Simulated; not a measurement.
# CaSi2 with P on a Si site: unfolded bands, part 2 of 3

How much of the parent's band structure survives the defect in CaSi2 with P on a Si site?

DFT, PBEsol, plane-wave PAW, default files, scalar-relativistic.

So far. Step 2 (The host crystal): The run ends at a pressure of -1.49 GPa, with forces up to 0.073 eV/Å.

### Step 4. Unfolding onto the small cell

The supercell folds the bands of 8 small cells together. Projecting each state on the small cell's wave vectors undoes that and gives the initial-state part of what angle-resolved photoemission maps, without matrix elements.

input.yaml reads:

```yaml
crystal:
  lattice:
    - [0.0, 6.648063876, 0.0]
    - [-7.6765229368, 2.216021292, -5.2785132902]
    - [-7.6765229368, -2.216021292, 5.2785132902]
  atoms:
    - { symbol: Ca, position: [-0.0008797701, 0.7488787128, 0.7494474033] }
    - { symbol: Ca, position: [0.4992499143, 0.8744907669, 0.8752848027] }
    - { symbol: Ca, position: [0.0009804609, 0.5011481562, 0.4988518438] }
    - { symbol: Ca, position: [0.5000267536, 0.6254699206, 0.6236972276] }
    - { symbol: Ca, position: [-0.0008797701, 0.2505525967, 0.2511212872] }
    - { symbol: Ca, position: [0.5000267536, 0.3763027724, 0.3745300794] }
    - { symbol: Ca, position: [0.0017563748, -0.0007849498, 0.0007849498] }
    - { symbol: Ca, position: [0.4992499143, 0.1247151973, 0.1255092331] }
    - { symbol: Si, position: [0.1964052426, 0.4518313087, 0.0458871073] }
    - { symbol: Si, position: [0.6969807021, 0.5787898065, 0.1710363529] }
    - { symbol: P, position: [0.19622404, 0.2068780439, 0.7931219561] }
    - { symbol: Si, position: [0.701245037, 0.3250188267, 0.9232047741] }
    - { symbol: Si, position: [0.1964052426, 0.9541128927, 0.5481686913] }
    - { symbol: Si, position: [0.701245037, 0.0767952259, 0.6749811733] }
    - { symbol: Si, position: [0.1961112809, 0.704854688, 0.295145312] }
    - { symbol: Si, position: [0.6969807021, 0.8289636471, 0.4212101935] }
    - { symbol: Si, position: [0.7996039305, 0.5459842658, 0.9528853202] }
    - { symbol: Si, position: [0.3021957205, 0.6712467256, 0.0768968074] }
    - { symbol: Si, position: [0.8059963547, 0.295755261, 0.704244739] }
    - { symbol: Si, position: [0.3043807766, 0.419092256, 0.8274767906] }
    - { symbol: Si, position: [0.7996039305, 0.0471146798, 0.4540157342] }
    - { symbol: Si, position: [0.3043807766, 0.1725232094, 0.580907744] }
    - { symbol: Si, position: [0.8005148747, 0.7971627973, 0.2028372027] }
    - { symbol: Si, position: [0.3021957205, 0.9231031926, 0.3287532744] }
kpoints:
  mp_grid: { grid: [6, 4, 4] }
scf:
  occupations: { method: fermi_dirac, width: 0.05 }
  n_extra_bands: 27
hamiltonian:
  xc: pbesol
  pseudopotentials: { kind: paw }
output:
  forces: true
  stress: true
  dos:
    projected:
      site_lists:
        Ca: [0, 1, 2, 3, 4, 5, 6, 7]
        Si: [8, 9, 11, 12, 13, 14, 15, 16, 17, 18, 19, 20, 21, 22, 23]
        P: [10]
    de: 0.05
    e_range: [-30, 12]
    method: { smearing: { sigma: 0.1, scheme: gaussian } }
  eigenstates:
    kpoints:
      - [0.0, 0.0, 0.0]
      - [0.0, -0.08333333, 0.08333333]
      - [0.0, -0.16666667, 0.16666667]
      - [0.0, -0.25, 0.25]
      - [0.0, -0.33333333, 0.33333333]
      - [0.0, -0.41666667, 0.41666667]
      # [... 38 more points ...]
      - [-0.38601575, 0.46200525, 0.38601575]
      - [-0.5, 0.5, -0.5]
    e_range: [-9.0, 4.0]
    unfold: { supercell_matrix: [[1, 1, -2], [-2, 2, -1], [-2, 2, 1]] }
```

Started as:

```sh
> dft run input.yaml --threads 4 --pin off --max-ram 12288MiB --backend cpu --events-out ev --progress --plain --runs-dir out
```

Numbers of over 12 decimals in the logs are rounded to 6 here.

Output:

```text
[...]
Crystal: 24 atoms, lattice volume = 538.767 Å³
Basis set: ecut = 420 eV, 10503 PW (Γ), exchange–correlation on 90×144×144 points (8 copies of the dense FFT grid, shifted against one another)
Bands: 100, of which v1, the nominal top of the filled ones, is band 73 counted from 1 (72 counted from 0)
Symmetry: 2 space group operations
[...]
k-points: 34 of 96 (time reversal used)
[...]
SCF iter   1: F=—  HF=-24422.584574 eV  |F-HF|=—  |Δ(HF+E_count)|=         —  Δρ=2.77e-3  dr2=6.52e-2  ethr=1.77e-3  ⟨swp⟩=10.9  Hψ=19622  notcnv=0  defer=226
[...]
SCF iter   7: F=-24422.571934 eV  HF=-24422.571934 eV  |F-HF|=5.44e-8  |Δ(HF+E_count)|=   1.07e-7  Δρ=2.08e-6  dr2=7.97e-8  ethr=6.90e-11  ⟨swp⟩=19.1  Hψ=22805  notcnv=0
SCF 1 converged in 7 iterations: F = -24422.571934 eV  dr2 = 7.97e-8
[...]
SCF converged after 7 iterations
Free energy (F): -24422.571934 eV
[...]
Internal energy: -24422.497913 eV  (E = F + TS)
E sigma→0 (E₀):  -24422.534924 eV
Entropy (-TS):   -0.074021 eV (-3.084 meV/atom)
Fermi energy:    7.361498 eV
[...]
--- Forces (eV/Å), atoms counted from 1 ---
  atom   1  Ca     0.00244743    -0.02333260     0.00067518
  atom   2  Ca     0.00479694     0.01919246    -0.00034643
  atom   3  Ca     0.00000000    -0.02588524    -0.00972892
  atom   4  Ca    -0.00138231     0.02156895     0.00640367
  atom   5  Ca    -0.00244743    -0.02333260     0.00067518
  atom   6  Ca     0.00138231     0.02156895     0.00640367
  atom   7  Ca     0.00000000    -0.01248733    -0.00216436
  atom   8  Ca    -0.00479694     0.01919246    -0.00034643
  atom   9  Si    -0.00162523    -0.00672789    -0.01651105
  atom  10  Si     0.00146654     0.00541048    -0.00640786
  atom  11  P      0.00000000     0.00621197    -0.00507416
  atom  12  Si    -0.00339904     0.00735763    -0.01145236
  atom  13  Si     0.00162523    -0.00672789    -0.01651105
  atom  14  Si     0.00339904     0.00735763    -0.01145236
  atom  15  Si     0.00000000    -0.00674465    -0.01332163
  atom  16  Si    -0.00146654     0.00541048    -0.00640786
  atom  17  Si    -0.00380165    -0.00715509     0.00536096
  atom  18  Si    -0.00414176     0.00838696     0.01492139
  atom  19  Si     0.00000000     0.00387285     0.00486121
  atom  20  Si     0.01208138    -0.00371692     0.01702612
  atom  21  Si     0.00380165    -0.00715509     0.00536096
  atom  22  Si    -0.01208138    -0.00371692     0.01702612
  atom  23  Si     0.00000000    -0.00694351     0.00611998
  atom  24  Si     0.00414176     0.00838696     0.01492139
  max |Σ_I F_I| component: 3.14e-5 eV/Å
--- Stress (GPa, compression-positive) ---
       -2.620740      -0.000000      -0.000000
       -0.000000      -2.582077      -0.012376
       -0.000000      -0.012376      -1.865654
  P = ⅓ Tr σ = -2.3562 GPa (-23.562 kbar)
--- Band table (eV; the first three rows and the last of 34) ---
  k-point 0: bands = [... 69 lower, 6.2050, 7.1103, 7.2224, 7.2267, 7.3605, 7.3899, 7.6622, 7.6895, ... 23 higher]
  k-point 1: bands = [... 69 lower, 6.1993, 6.6725, 7.1370, 7.4568, 7.5055, 7.5483, 7.5746, 8.0189, ... 23 higher]
  k-point 2: bands = [... 69 lower, 6.2645, 6.3483, 6.3575, 7.5441, 7.5668, 7.7774, 7.7819, 8.4726, ... 23 higher]
  k-point 33: bands = [... 69 lower, 6.1287, 6.5758, 6.6731, 7.1555, 7.2679, 8.0910, 8.2042, 8.2542, ... 23 higher]
```

Wall time 99 s (4 threads of Intel Xeon Platinum 8488C (Sapphire Rapids), shared host); peak memory 3 GiB; 6.6 min of CPU time.

This step gave:

```
pressure                                       : -2.356 GPa
zero of energy                                 : Fermi level
share of occupied states in no projected shell : 0.0252 of the occupied states in the window
DOS at the Fermi level                         : 9.046 states/eV/cell
```

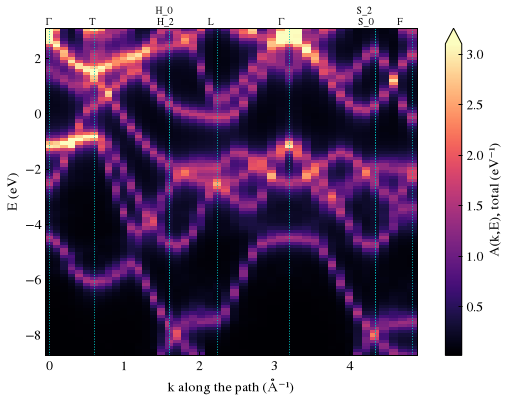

A(k,E), total over k along the path and E. Zero: Fermi level.

Peaks of A(k,E) at the labelled points: for each region the eleven nearest the zero at most, each over 6 % of that point's highest, less those above the energy where the solved bands run out; weight and spread sum the levels within three half widths or 0.3 eV, so near peaks share levels. Peaks of the spectral function, the first 40 of 54 rows:

```csv
point,weight on,E (eV),A (1/eV),weight near the peak,rms spread of levels (eV)
Γ,total,-4.52,1.477,0.914,0.04
Γ,total,-2.52,1.582,1.071,0.138
Γ,total,-1.16,3.041,1.88,0.035
Γ,total,1.56,1.277,0.993,0.23
Γ,total,2.82,5.132,3.93,0.12
T,total,-6.1,1.502,0.934,0
T,total,-0.86,3.111,1.894,0.024
T,total,0.26,1.685,1.02,0.132
T,total,1.52,3.53,3.136,0.222
H_2,total,-8.42,0.987,0.824,0.163
H_2,total,-8.18,1.027,1.669,0.372
H_2,total,-7.62,1.597,1.395,0.249
H_2,total,-4.72,1.459,0.936,0.116
H_2,total,-2.76,1.282,0.948,0.188
H_2,total,-1.88,1.502,0.989,0.134
H_2,total,0.34,1.613,0.99,0.034
H_2,total,2.42,1.671,1.019,0.081
H_0,total,-8.26,1.5,1.411,0.231
H_0,total,-7.86,1.267,1.76,0.347
H_0,total,-7.4,0.879,1.009,0.246
H_0,total,-4.7,1.441,0.91,0.094
H_0,total,-3.72,0.332,0.196,0.271
H_0,total,-2.74,1.277,0.958,0.176
H_0,total,-1.8,1.268,0.994,0.179
H_0,total,0.34,1.611,0.998,0.062
H_0,total,2.42,1.642,1.099,0.172
L,total,-7.44,1.232,0.93,0.093
L,total,-6.3,0.164,0.08,0.181
L,total,-2.54,2.539,2.231,0.249
L,total,-2,1.685,2.317,0.319
L,total,-0.16,1.758,1.168,0.161
L,total,0.52,1.36,0.992,0.159
S_0,total,-8.02,2.262,1.768,0.19
S_0,total,-4.76,1.404,0.927,0.105
S_0,total,-3.78,0.265,0.138,0.233
S_0,total,-2.38,1.409,1.845,0.3
S_0,total,-1.94,1.349,1.388,0.222
S_0,total,0.28,1.599,0.997,0.049
S_0,total,2.24,1.55,1.013,0.079
S_2,total,-7.94,1.936,1.791,0.205
```

The DOS has structure finer than the step of the table below, so its rows give means over 2 eV, whole bins alone (the curve runs from -23.9 to 2.77 eV). Peaks (eV: height): total -22.0: 199; Si 3p -2.5: 13.3, -1.5: 14.9, 0.6: 5.20, 1.9: 7.20; Si 3s -10.3: 4.62, -9.8: 4.81, -9.0: 5.64, -7.5: 3.89; Ca 3d* -1.5: 1.70, 0.5: 5.50, 1.1: 5.70, 2.3: 10.5; Ca 4s -1.4: 1.36, 0.1: 1.15, 1.8: 1.70, 2.6: 1.54.

* holds the states left over by the projection beside any projected weight of its own. The DOS by E, zero at the Fermi level; means over each step; 7 of 9 lines; values in states/eV/cell:

```csv
E (eV),total,Si 3p,Si 3s,Ca 3d*,Ca 4s,P 3p,P 3s
-22,24.0,0.209,0.0338,0,0.0252,0.00901,0.00151
-20,0,0,0,0,0,0,0
-18,0,0,0,0,0,0,0
-16,0,0,0,0,0,0,0
-14,0,0,0,0,0,0,0
-12,1.04,0.173,0.276,1.7e-4,0.0771,0.00758,0.497
-10,5.26,1.10,3.60,0.0197,0.321,0.0891,0.0879
-8,4.12,1.34,2.46,0.0322,0.0442,0.160,0.0723
-6,4.94,1.89,2.34,0.0606,0.293,0.274,0.0550
-4,9.25,6.74,0.854,0.168,0.464,0.936,0.0273
-2,13.9,11.1,0.730,0.870,0.612,0.412,0.0231
0,7.54,3.34,0.553,2.83,0.577,0.173,0.0576
```

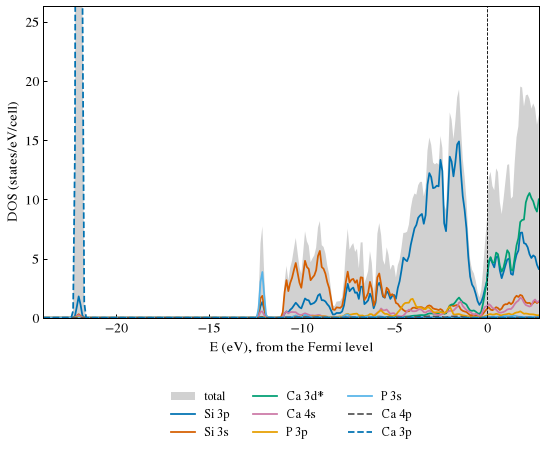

DOS, plotted against E. The peaks of deep states run off the scale.

Simulated valence spectra by photon energy, shown to 13 eV, since a deeper line would dwarf them at some energies; the 100 % can be that line's tail at the edge; this run's widths, added to any smearing of the DOS itself: Gaussian 0.2 eV, Lorentzian 0.2 eV plus 0.05 an eV of depth. Intensity against binding energy, zero at the Fermi level; values in % of the maximum within 13 eV:

```csv
binding energy (eV),21.2 eV,60 eV,400 eV,1486.7 eV,5950 eV
-1,2.51,2.37,3.22,2.82,1.83
0,54.5,35.7,22.5,18.6,15.0
1,59.6,54.0,49.8,35.4,22.5
2,80.0,86.8,93.4,65.8,39.1
3,53.4,70.3,86.7,63.3,38.3
4,39.1,49.7,67.4,54.4,36.7
5,20.5,28.9,46.6,55.6,49.9
6,20.0,30.0,52.6,71.8,68.7
7,19.4,31.2,56.2,79.0,75.9
8,11.5,19.4,37.2,54.2,52.5
9,18.2,32.3,63.4,98.1,98.0
10,15.8,28.7,58.3,91.3,91.7
11,6.97,13.9,30.8,47.7,47.3
12,-,11.9,29.0,45.3,45.5
```

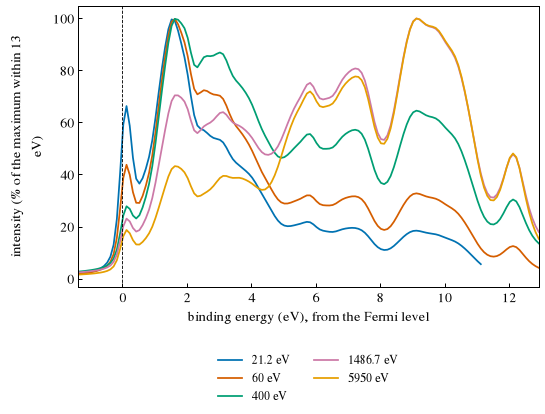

Intensity, plotted against binding energy.

Maxima picked by a test of local sharpness, so broad peaks and shoulders can be missing; peaks within 0.45 eV of a curve's cut are left out. Valence peaks, by row:

```csv
photon energy (eV),binding energy (eV),height (% of the maximum within 13 eV),main shell,its share (%)
21.2,9.1,18.43,Si 3s,64.91
21.2,7.15,19.5,Si 3s,46.9
21.2,5.75,21.83,Si 3s,36.34
21.2,1.55,100,Ca 3d*,61.79
21.2,0.1,66.63,Ca 3d*,87.58
60,22,74.88,Ca 3p,98.05
60,12.1,12.49,P 3s,47.24
60,9.1,32.75,Si 3s,72.2
60,7.2,31.64,Si 3s,57.19
60,5.8,32.08,Si 3s,49.32
60,2.55,72.43,Si 3p,72.63
60,1.6,100,Si 3p,59.03
60,0.1,43.75,Ca 3d*,68.56
400,22,1127,Ca 3p,99.81
400,12.15,30.41,P 3s,45.74
400,9.15,64.54,Si 3s,77.59
400,7.2,57.19,Si 3s,67
400,5.8,55.68,Si 3s,60.17
400,3.05,86.9,Si 3p,70.99
400,1.65,100,Si 3p,72.52
400,0.15,28.03,Si 3p,43.51
1487,22,992.3,Ca 3p,99.79
1487,12.15,47.79,P 3s,54.13
1487,9.15,100,Si 3s,88.55
1487,7.25,80.77,Si 3s,83.81
1487,5.8,75.3,Si 3s,78.68
1487,3.1,64.04,Si 3p,47.4
1487,1.65,70.61,Si 3p,51.17
1487,0.15,23.21,Si 3s,39.73
5950,22,344.6,Ca 3p,99.51
5950,12.15,48.12,P 3s,59.88
5950,9.15,100,Si 3s,92.97
5950,7.25,77.72,Si 3s,91.46
5950,5.8,71.98,Si 3s,86.43
5950,3.15,39.55,Si 3s,61.74
5950,1.65,43.29,Si 3s,55.69
5950,0.15,18.77,Si 3s,51.59
```

The intensity has structure finer than the step of the table below, so its rows give means over 2.5 eV, whole bins alone (the curve runs from -23.9 to 1.38 eV). Peaks (eV: height): Si K-beta -2.02: 100.0; Si K-beta, E along x -2.62: 85.7; Si K-beta, E along y -2.62: 85.8; Si K-beta, E along z -1.62: 161; Si L2,3 -9.32: 100.0, -7.12: 75.2.

Shapes are the site's partial DOS without matrix elements, which overweights lines from ligand s bands. The intensity by emission energy less the core level's binding energy, zero at the Fermi level; means over each step; 7 of 10 lines; values in % of the unpolarised maximum:

```csv
emission energy less the core level's binding energy (eV),Si K-beta,"Si K-beta, E along x","Si K-beta, E along y","Si K-beta, E along z","Si L2,3",P K-beta,"P K-beta, E along x"
-22.5,1.14,0.813,0.814,1.79,0.722,0.676,0.487
-20.0,0.541,0.438,0.439,0.745,0.434,0.410,0.352
-17.5,0.384,0.376,0.376,0.399,0.555,0.409,0.405
-15.0,0.638,0.676,0.676,0.560,1.30,0.691,0.699
-12.5,2.46,2.79,2.80,1.79,11.2,2.14,2.06
-10.0,9.31,11.6,11.6,4.71,79.8,9.62,13.3
-7.5,15.8,20.8,20.9,5.71,67.9,22.9,27.4
-5.0,36.8,34.5,34.5,41.4,44.8,65.4,56.4
-2.5,91.3,73.7,73.6,126,23.1,62.2,50.4
0.0,24.7,13.9,13.8,45.5,6.05,10.5,7.64
```

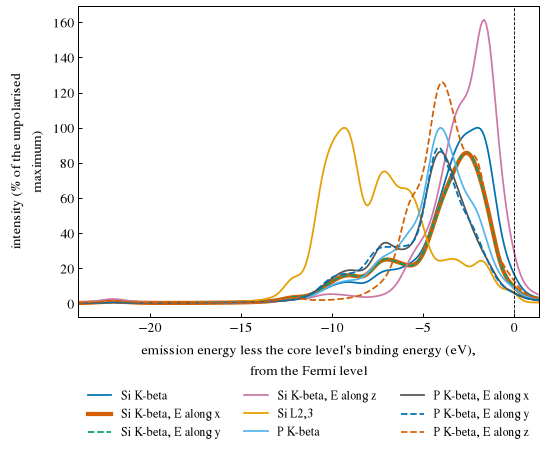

Intensity against emission energy less the core level's binding energy.

Sums over each group's atoms; left-over states aren't shared out by site. Site centres, by row:

```csv
group,element,shell,occupied states,centre of occupied part (eV),centre up to the window's top (eV)
Ca,Ca,4s,4.128,-4.712,-2.139
Ca,Ca,3p,47.43,-22.01,-22.01
Ca,Ca,4p,0.4762,-4.951,-4.483
Si,Si,3s,20.88,-7.525,-6.251
Si,Si,3p,47.41,-3.699,-2.519
P,P,3s,1.549,-10.32,-8.601
P,P,3p,3.851,-4.495,-3.39
```

Window up to 2.8 eV. Shell moments, by row:

```csv
element,shell,occupied states an atom,centre of occupied part (eV),rms width of occupied part (eV),centre up to the window's top (eV),rms width up to the window's top (eV)
Ca,4s,0.516,-4.712,3.959,-2.139,4.378
Ca,3p,5.928,-22.01,0.08949,-22.01,0.08949
Ca,4p,0.05953,-4.951,3.173,-4.483,3.474
P,3s,1.549,-10.32,3.051,-8.601,5.009
P,3p,3.851,-4.495,2.444,-3.39,3.21
Si,3s,1.392,-7.525,2.811,-6.251,4.103
Si,3p,3.161,-3.699,2.944,-2.519,3.397
Ca,3d*,0.4066,-1.911,1.826,1.133,1.627
```

Recipe: projected DOS times atomic cross section and asymmetry factor (linear light, 30° from the polarisation), occupied states only, Fermi edge at 300 K, a Lorentzian width of 0.2 eV growing by 0.05 eV per eV of binding energy, and a resolution of 0.2 eV. Curves are cut 10 eV under the photon energy, above any shell that the free atom's threshold puts out of reach, or at the lower edge of the window: 11.2 eV at 21.2 eV, 23.9 eV at 60 eV, 23.9 eV at 400 eV, 23.9 eV at 1486.7 eV and 23.9 eV at 5950 eV. A star in tables and legends marks shells that hold the states left over by the projection (2.5 % of the filled ones), a stand-in for orbitals that the files don't project on. Matrix elements of the solid and inelastic losses aren't modelled, nor non-dipole terms, which matter above 3 keV.

Share of each shell in the spectrum's area (%), by photon energy:

```csv
shell,21.2 eV,60 eV,400 eV,1486.7 eV,5950 eV
Ca 4s,2.2,1.1,0.5,1.2,3.3
Ca 3p,0.0,23.1,77.0,72.1,50.1
P 3s,0.3,1.9,1.0,1.9,4.3
P 3p,9.1,3.5,1.3,0.8,0.4
Si 3s,17.6,21.7,10.0,18.8,39.5
Si 3p,30.3,36.1,9.6,5.1,2.3
Ca 3d*,40.4,12.6,0.6,0.1,0.0
```

Cross sections used, in Mb an electron:

```csv
shell,21.2 eV,60 eV,400 eV,1486.7 eV,5950 eV
Ca 4s,0.084,0.036,0.0021,1.7e-4,6.9e-6
Ca 3p,-,0.17,0.030,0.0011,1.5e-5
P 3s,0.075,0.18,0.010,7.5e-4,2.4e-5
P 3p,0.40,0.17,0.0063,1.6e-4,1.5e-6
Si 3s,0.13,0.15,0.0078,5.3e-4,1.6e-5
Si 3p,0.15,0.13,0.0038,8.8e-5,7.5e-7
Ca 3d*,3.3,0.77,0.0036,3.2e-5,9.2e-8
```

States with weight above 0.08 nearest the zero at Γ of the zone, within the window kept, -9.0 to 3.1 eV (levels that the program groups as degenerate share a row):

```csv
E (eV),"weight, total"
-2.53,0.82
-2.40,0.10
-1.17,0.95
-1.16,0.92
1.27,0.21
1.57,0.57
2.00,0.11
2.51,0.18
2.67,0.24
2.69,0.54
```

States with weight above 0.08 nearest the zero at T of the zone, within the window kept, -9.0 to 3.1 eV (levels that the program groups as degenerate share a row):

```csv
E (eV),"weight, total"
-0.86,0.96
-0.85,0.93
0.24,0.84
1.19,0.96
1.50,0.72
1.53,0.90
1.66,0.23
1.88,0.18
2.14,0.42
2.65,0.16
```

States with weight above 0.08 nearest the zero at H2 of the zone, within the window kept, -9.0 to 3.1 eV (levels that the program groups as degenerate share a row):

```csv
E (eV),"weight, total"
-7.56,0.18
-4.72,0.86
-3.36,0.09
-2.78,0.61
-2.54,0.22
-1.89,0.72
-1.81,0.09
0.34,0.98
2.36,0.09
2.43,0.82
```

States with weight above 0.08 nearest the zero at H0 of the zone, within the window kept, -9.0 to 3.1 eV (levels that the program groups as degenerate share a row):

```csv
E (eV),"weight, total"
-2.77,0.52
-2.59,0.22
-2.12,0.29
-1.84,0.11
-1.78,0.50
0.34,0.95
2.28,0.11
2.40,0.25
2.43,0.58
2.98,0.09
```

The largest force component on a free atom is 0.026 eV/Å, so the atoms are at rest for these settings too. At the Fermi level the DOS is 9.05 states/eV a cell.

(Part 2 of 3 ends here.)

[Logs are printed without paths, hosts, clocks, repeated set-up lines and the standing remarks that a program may print on its own settings, such as how far it seeks lower states.]

[Hosts, paths, dates, database ids (printed as entryN), source tags and the programs' standing remarks are cut or masked in the printed files.]

[Maps of the electrostatic potential energy from the program leave out the sawtooth potential of an applied field or a dipole correction, so their vacuum need not be flat; work functions include it.]
